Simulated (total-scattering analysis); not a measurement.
# Heating the rock-salt solid solution K(F₀.₄₃,Cl₀.₃₅,Br₀.₂₁): what happens to the pair distribution function

512 atoms of the rock-salt solid solution K(F₀.₄₃,Cl₀.₃₅,Br₀.₂₁) were heated step by step at zero pressure. The method: classical molecular dynamics, Lennard-Jones and Coulomb ion parameters for SPC/E (Joung and Cheatham, J. Phys. Chem. B 112, 9020 (2008)), full charges. On the left stands the X-ray G(r) at four temperatures, each an average over 5.2 ps, on the right the mean square displacement along one direction. The runs at 960 and 1100 K are left out, neither a sound crystal nor a full liquid.

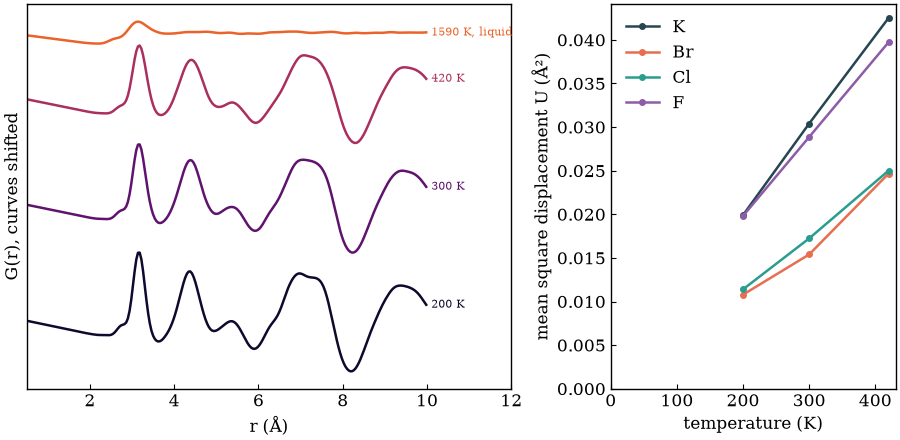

The peaks of G(r) are the distances between atoms; small ripples between them can come from the limited range of Q. Heating makes them wider and lower, since every atom swings further: U of K grows from 0.020 Å² at 200 K to 0.043 Å² at 420 K. Over that range T rises 2.1-fold and U between 2.0-fold (F) and 2.3-fold (Br), in proportion, as for harmonic springs. The motion is classical, so U goes to zero with the temperature; real atoms keep their zero-point motion. The crystal still holds at 420 K, and the run at 1590 K is liquid. A periodic crystal has no surface where melting could begin and overheats, so these runs only say that the potential's melting point lies below 1590 K.

Values given without a source come from calculations.

Measured cost: 1.9 min on 1 thread of Intel Xeon Platinum 8488C (Sapphire Rapids), shared host (LAMMPS, dynamics of 58500 steps in all, K256Br55Cl90F111, 512 atoms).
